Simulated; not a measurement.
# Single-point calculation of Bi₂Se₃

The run: single-point calculation of Bi₂Se₃ (R-3m, 5 atoms in the cell). Method and program: DFT r2SCAN, scalar-relativistic, plane waves, PAW, no spin polarisation.

The structure derives from an entry of the Crystallography Open Database. Figures and captions count atoms from 1; the log counts them from 0 in places.

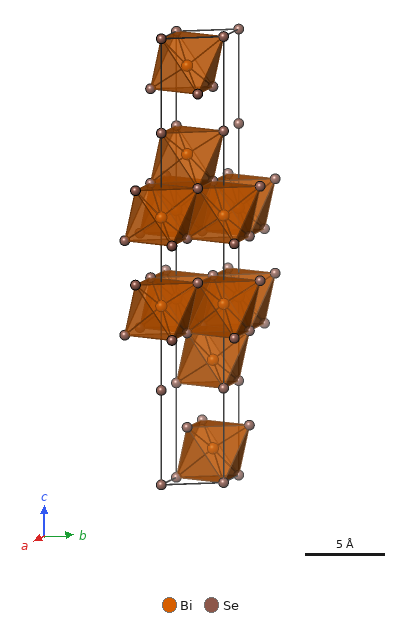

Fig. 1: The input geometry (polyhedral view of the cell 3 times as large as that of the calculation, set on its symmetry axes, seen slightly off an axis; polyhedra are completed across the faces of the cell). An atom can appear more than once, as a periodic image.

### Input
```yaml
crystal:
  lattice:
    - [2.0714992968, 1.1959806766, 9.54533]
    - [-2.0714992968, 1.1959806766, 9.54533]
    - [0.0, -2.3919613533, 9.54533]
  atoms:
    - { symbol: Bi, position: [0.4008, 0.4008, 0.4008] }
    - { symbol: Bi, position: [0.5992, 0.5992, 0.5992] }
    - { symbol: Se, position: [0.0, 0.0, 0.0] }
    - { symbol: Se, position: [0.2117, 0.2117, 0.2117] }
    - { symbol: Se, position: [0.7883, 0.7883, 0.7883] }
basis:
  ecutwfc: 500
kpoints:
  mp_grid: { grid: [12, 12, 12] }
hamiltonian:
  xc: r2scan
scf:
  occupations: { method: gaussian, width: 0.05 }
output:
  forces: true
  stress: true
  eigenvalues: true
  write_density: true
  write_potential: true
  elf: true
  volumetric_format: npy
```

Launched with:
```bash
dft run input.yaml --threads 1 --pin off --max-ram 2560MiB --backend cpu --events-out ev --progress --plain --runs-dir out
```

### Log
```
basis.fft_grid_basis auto: the FFT boxes are laid along the combinations [[1, -1, 0], [0, 1, 0], [0, -1, 1]] of the cell's own vectors, 4.143, 9.840 and 4.143 Å long. The dense box has 32×72×32 points. Along the cell's own vectors, as sized, it would have 72×72×72, 5.06 times as many. Of the 12 symmetry operations that the crystal satisfies within crystal.symmetry.tolerance (time reversal apart; of a slab, those that keep its plane) the dense box along the cell's own vectors carries 12, and the one as laid loses 8 of those. basis.fft_grid_basis: typed keeps the cell's own vectors: state it where this run's energies or levels are differenced outside the engine with another run's, or held beside a run that keeps those vectors. Those combinations have planes normal to reciprocal vector 3, as the cell's own vectors have. Each planar average written beside output.write_density, output.write_potential has a row for each plane of the box: 32. The volumetric files lie along those combinations, not along the cell's own vectors: a cube or XSF file states them, and fields.json those of NumPy files.
Engine: dft, aarch64-unknown-linux-gnu
Pseudopotentials: kind: paw
Pseudopotential: Bi, paw, valence charge 15, recommended cutoff 500 eV (meta_gga), Bi.paw
Pseudopotential: Se, paw, valence charge 16, recommended cutoff 500 eV (meta_gga), Se.paw
Functional definition: r2SCAN
  parameter k0 = 0.174
  parameter k1 = 0.065
  parameter a1 = 4.9479
  exchange = r2scan_x(k0 = k0, k1 = k1, a1 = a1)
  correlation = r2scan_c
Crystal: 5 atoms, lattice volume = 141.890 Å³
Basis set: ecut = 500 eV, 3587 PW (Γ), FFT grids on a1−a2, a2, −a2+a3, exchange–correlation on 128×288×128 points (64 copies of the dense FFT grid, shifted against one another)
Bands: 47, of which v1, the nominal top of the filled ones, is band 39 counted from 1 (38 counted from 0)
Symmetry: 12 space group operations
Space group: R-3m (ITA 166), of the structure as read, at distance tolerance 5.2e-5 Å
k-points: 189 of 1728
Non-local potential: Bi, projectors of the file, l = 0: 2, l = 1: 2, l = 2: 2, l = 3: 2
Non-local potential: Se, projectors of the file, l = 0: 2, l = 1: 2, l = 2: 3, l = 3: 1
PAW form: soft (Blöchl's): semilocal exchange-correlation on the pseudo side does not see the compensation charge
PAW frozen core: Bi, regenerated for the run's functional (the file was generated under x = pbe(κ = 0.804, μ = 0.2195149727645171), c = pbe(β = 0.06672455060314922))
PAW frozen core: Se, regenerated for the run's functional (the file was generated under x = pbe(κ = 0.804, μ = 0.2195149727645171), c = pbe(β = 0.06672455060314922))
PAW one-centre angular grid: Bi, 590 points (default); XC on 160 Gauss nodes
PAW one-centre angular grid: Se, 590 points (default); XC on 160 Gauss nodes
Initial density: superposition of atomic densities (neutral atoms: chi_scale 0, normalization atom), corrected by the library's trained network
Initial wavefunctions: pseudopotential atomic-orbital guess
Functional: x = r2scan, c = r2scan; τ floored in thin density (d = 2e-4 eV/Å³)
SCF iter   1: F=—  HF=-41258.587601 eV  |F-HF|=—  |Δ(HF+E_count)|=         —  Δρ=4.64e-3  dr2=5.92e-2  dr2_τ=1.19e-2  ethr=1.77e-3  ⟨swp⟩=8.5  Hψ=38097  notcnv=0  defer=20
preconditioner: auto → Resta (q_TF=auto, 2.469 Å⁻¹)  ε∞=3.8  [insulator: Δε(μ)=0.524 eV  Ē_g=9.922 eV  σ=0.050 eV  W_gap=1.00  n_scr=36 (ndim 8)  ℏωp=16.5 eV  f_vac=0.032  D(μ)=0.00/eV (n_scr^D=0)  ε∞_Penn≈3.8]
SCF iter   2: F=—  HF=-41258.595867 eV  |F-HF|=—  |Δ(HF+E_count)|=   8.27e-3  Δρ=2.25e-3  dr2=9.20e-3  dr2_τ=5.19e-4  ethr=7.60e-5  ⟨swp⟩=2.7  Hψ=17552  notcnv=0  defer=277
SCF iter   3: F=—  HF=-41258.596100 eV  |F-HF|=—  |Δ(HF+E_count)|=   2.33e-4  Δρ=1.09e-3  dr2=2.75e-3  dr2_τ=7.06e-5  ethr=1.18e-5  ⟨swp⟩=2.5  Hψ=13720  notcnv=0  defer=277
SCF iter   4: F=—  HF=-41258.596203 eV  |F-HF|=—  |Δ(HF+E_count)|=   1.03e-4  Δρ=3.51e-4  dr2=2.37e-4  dr2_τ=7.27e-6  ethr=3.53e-6  ⟨swp⟩=2.0  Hψ=9866  notcnv=0  defer=277
SCF iter   5: F=—  HF=-41258.596250 eV  |F-HF|=—  |Δ(HF+E_count)|=   4.67e-5  Δρ=1.43e-4  dr2=2.39e-5  dr2_τ=6.87e-7  ethr=3.04e-7  ⟨swp⟩=2.0  Hψ=14087  notcnv=0  defer=277
SCF iter   6: F=—  HF=-41258.596352 eV  |F-HF|=—  |Δ(HF+E_count)|=   1.02e-4  Δρ=2.58e-5  dr2=1.20e-6  dr2_τ=2.79e-8  ethr=3.07e-8  ⟨swp⟩=2.0  Hψ=14078  notcnv=0  defer=277
SCF iter   7: F=-41258.596352 eV  HF=-41258.596352 eV  |F-HF|=5.21e-8  |Δ(HF+E_count)|=   6.32e-7  Δρ=7.48e-6  dr2=9.36e-8  dr2_τ=5.45e-9  ethr=1.28e-10  ⟨swp⟩=13.7  Hψ=71356  notcnv=0
SCF 1 converged in 7 iterations: F = -41258.596352 eV  dr2 = 9.36e-8
  greatest PAW one-centre occupation: 1.000 electrons in one spin orbital (limit 2), on the Se atom at site 4 (counted from 0), in its partial waves of l = 2
SCF converged after 7 iterations
Free energy (F): -41258.596352 eV
Harris-Foulkes:  -41258.596352 eV  (|F-HF|=5.21e-8)
Internal energy: -41258.596352 eV  (E = F + TS)
E sigma→0 (E₀):  -41258.596352 eV
Fermi energy:    9.163056 eV
--- Per-component energies (eV) ---
  E_band       = -1400.378556
  E_kinetic    = 956.165926
  E_local      = -10363.761468  (includes V_loc(G=0)·N_el)
  E_nonlocal   = -659.208782
  E_hartree    = 4615.620365
  E_xc         = -578.340998
  E_vxc        = -631.984310  (∫ρ·V_xc dr)
  E_paw        = -27151.147681  (= ΣΔE_a)
  E_vpaw       = 30.174225  (= ΣTr[D̂ρ^β])
  E_aug_tail   = -0.001150  (compensation charges beyond the density's cutoff)
  E_vtau       = 37.000309  (kinetic-family band-sum trace: ∫τ·v_τ [+ j·A + Jᵃ·Aᵃ] dr)
  E_ewald      = -8074.379348
  E_core_change = -3.543216  (= ΣΔE_core)
  E_smearing   = -0.000000  (= −TS)
  E_closure    = -0.000000  (closes the sum)
  Σ components = -41258.596352   (vs F -41258.596352, Δ=0.00e0)
--- Forces (eV/Å), atoms counted from 1 ---
  atom   1  Bi     0.00000000     0.00000000    -0.02997075
  atom   2  Bi     0.00000000    -0.00000000     0.02997075
  atom   3  Se     0.00000000    -0.00000000    -0.00000000
  atom   4  Se     0.00000000    -0.00000000     0.08514458
  atom   5  Se     0.00000000     0.00000000    -0.08514458
  max |Σ_I F_I| component: 1.39e-17 eV/Å
--- Stress (GPa, compression-positive) ---
        1.335947       0.000000       0.000000
        0.000000       1.335947      -0.000000
        0.000000      -0.000000       1.542304
  P = ⅓ Tr σ = 1.4047 GPa (14.047 kbar)
--- Band table (eV; the first three rows and the last of 189) ---
  k-point 0: bands = ["-39.3026", "-39.3026", "-39.3023", "-39.3023", "-39.2932", "-39.2932", "-39.2927", "-39.2927", "-39.2880", "-39.2878", "-39.1615", "-39.1542", "-39.1542", "-39.1232", "-39.1232", "-15.0759", "-15.0759", "-15.0738", "-15.0738", "-15.0648", "-15.0622", "-15.0531", "-15.0531", "-15.0504", "-15.0504", "-6.1194", "-5.3509", "-4.4635", "-0.8706", "-0.0359", "6.6863", "6.7091", "6.8784", "6.8784", "6.9020", "6.9020", "7.5684", "7.5684", "8.9203", "9.4058", "10.4532", "10.4532", "11.2715", "11.8202", "11.8202", "15.2008", "16.4001"]
  k-point 1: bands = ["-39.3026", "-39.3026", "-39.3023", "-39.3023", "-39.2932", "-39.2932", "-39.2927", "-39.2926", "-39.2880", "-39.2878", "-39.1615", "-39.1542", "-39.1542", "-39.1232", "-39.1232", "-15.0771", "-15.0747", "-15.0742", "-15.0721", "-15.0637", "-15.0611", "-15.0542", "-15.0534", "-15.0514", "-15.0504", "-6.0531", "-5.2941", "-4.4237", "-0.9115", "-0.1151", "6.0566", "6.1633", "6.5597", "6.9536", "7.0767", "7.3161", "7.4514", "7.5666", "8.5179", "9.9166", "10.6913", "10.6915", "11.4966", "11.7061", "11.8124", "15.1024", "15.5909"]
  k-point 2: bands = ["-39.3026", "-39.3025", "-39.3023", "-39.3022", "-39.2933", "-39.2932", "-39.2927", "-39.2926", "-39.2880", "-39.2878", "-39.1614", "-39.1542", "-39.1542", "-39.1232", "-39.1232", "-15.0806", "-15.0777", "-15.0697", "-15.0676", "-15.0612", "-15.0585", "-15.0563", "-15.0538", "-15.0534", "-15.0502", "-5.8570", "-5.1296", "-4.3118", "-1.0527", "-0.3476", "5.3978", "5.5225", "6.1266", "6.2025", "6.8212", "7.4607", "7.5682", "7.7844", "8.1838", "10.4838", "10.9068", "11.1435", "11.3572", "11.8714", "12.5245", "14.4467", "15.3674"]
  k-point 188: bands = ["-39.3026", "-39.3026", "-39.3023", "-39.3023", "-39.2932", "-39.2932", "-39.2927", "-39.2927", "-39.2880", "-39.2878", "-39.1615", "-39.1542", "-39.1542", "-39.1232", "-39.1232", "-15.0759", "-15.0759", "-15.0738", "-15.0738", "-15.0646", "-15.0624", "-15.0532", "-15.0532", "-15.0504", "-15.0504", "-5.9534", "-5.7025", "-4.1602", "-1.3363", "0.3772", "6.0717", "6.7631", "6.7631", "7.1510", "7.1510", "7.3932", "7.3932", "7.4166", "8.5053", "9.7479", "10.7616", "10.7616", "11.2074", "11.4754", "11.4754", "15.1570", "16.0558"]
```

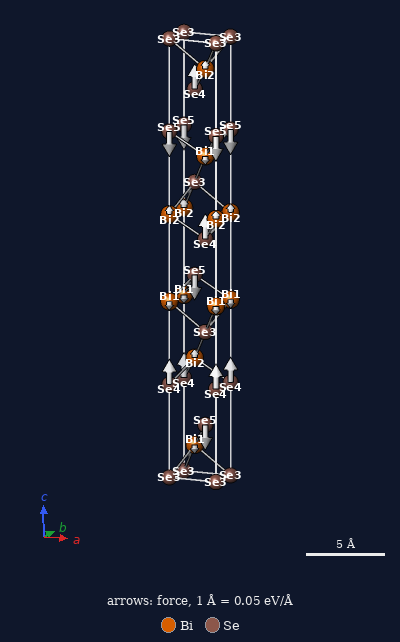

Fig. 2: Forces on the atoms as white arrows (ball-and-stick view of the cell 3 times as large as that of the calculation, set on its symmetry axes, seen slightly off an axis; atoms are numbered from 1 in the order of the input). The largest act on Se4, Se5 (0.09 eV/Å); Bi1, Bi2 (0.03 eV/Å). The geometry is not a stationary point of this energy.

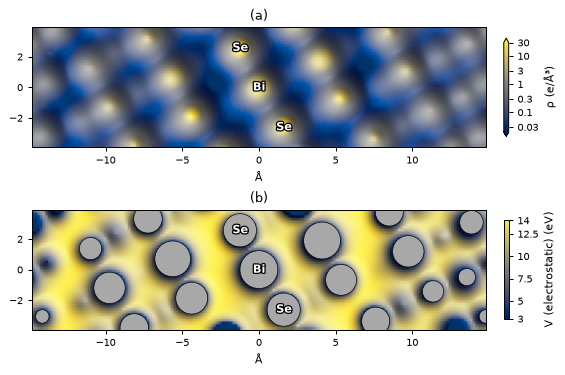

Fig. 3: (a) valence pseudo-density; (b) electrostatic potential (local pseudopotential plus Hartree) felt by an electron on the (111) plane of the conventional cell. Grey discs, where drawn, cover atomic cores. Atoms in the plane: Bi and Se. Bi–Se (2.85 Å): ρ is about 0.34 e/Å³ halfway. Bi–Se (3.07 Å): ρ at the midpoint is about 0.22 e/Å³. Away from the nuclei the density in this plane falls to 0.01 e/Å³ at its lowest. Outside the cores the potential energy rises away from the atoms and is highest about 2.2 Å from the nearest atoms; outside the discs it spans about 11 eV, and its zero is arbitrary. In a PAW calculation such maps are meaningful between the atoms, not at the nuclei.

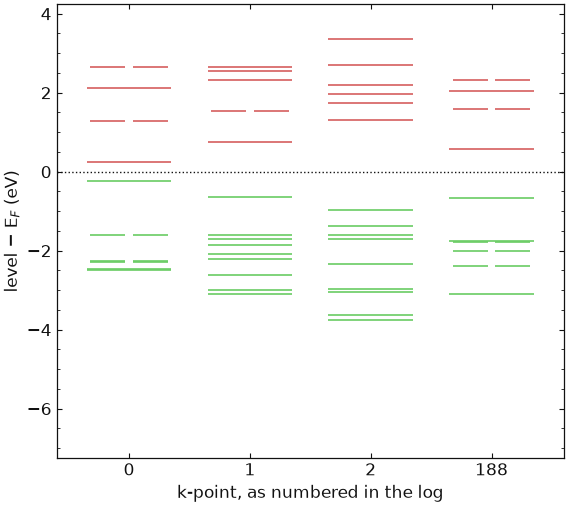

Fig. 4: Kohn–Sham levels near the Fermi level (dotted) at the few k-points that the log prints; levels within 0.02 eV of each other stand side by side. Among these points the highest filled and lowest empty levels are 0.49 eV apart, which is the gap on the mesh.

### Summary

```json
{"quantity": "outcome", "value": "converged"}
{"quantity": "space group (tolerance 0.01 Å)", "value": "R-3m (166)"}
{"quantity": "electrons treated", "value": "78"}
{"quantity": "free energy", "value": "−41258.5964 eV"}
{"quantity": "Fermi energy", "value": "9.163 eV"}
{"quantity": "gap on the k-point mesh", "value": "0.49 eV"}
{"quantity": "pressure", "value": "1.40 GPa"}
{"quantity": "largest force (length of the vector)", "value": "0.085 eV/Å"}
{"quantity": "hardware", "value": "1 thread of Arm Neoverse V2, 128 GiB of memory available, shared host"}
{"quantity": "wall time", "value": "3.6 min"}
{"quantity": "peak memory", "value": "1.4 GiB"}
```

### Notes

Spin–orbit coupling is left out, which matters for Bi.
